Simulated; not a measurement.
# Which axis? Three views of MnS

MnS, trigonal, space group R3̄m (No. 166); a = 3.497 Å and c = 8.510 Å. The picture shows the structure after relaxing cell and atoms with LDA.

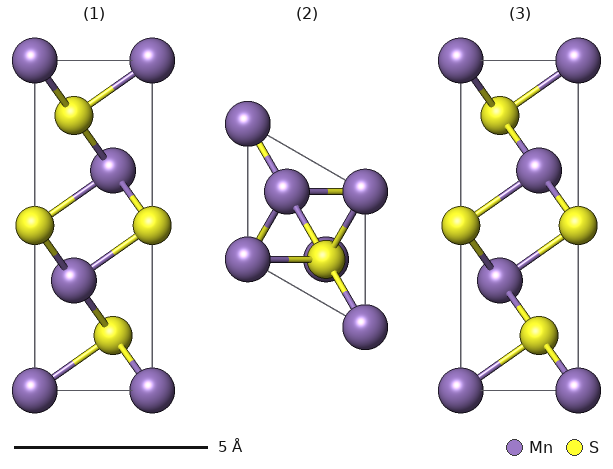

**Which panel looks down c?** Panel (2). Down c the outline of a hexagonal cell is a rhombus with angles of 60° and 120°, 3.50 Å on a side. The other two show rectangles of 3.03 by 8.51 Å, since a and b make an angle of 120° and so one of them is seen foreshortened.

Atoms that lie behind one another merge in such a view: the 16 balls drawn show at 10 places down a, 10 places down b and 6 places down c.

The run (cell relaxation, LDA, spin-polarised, MnS, 4 atoms, k-mesh 12×12×12, cutoff 420 eV) took 75 s on 4 threads of Arm Neoverse V1, shared host.
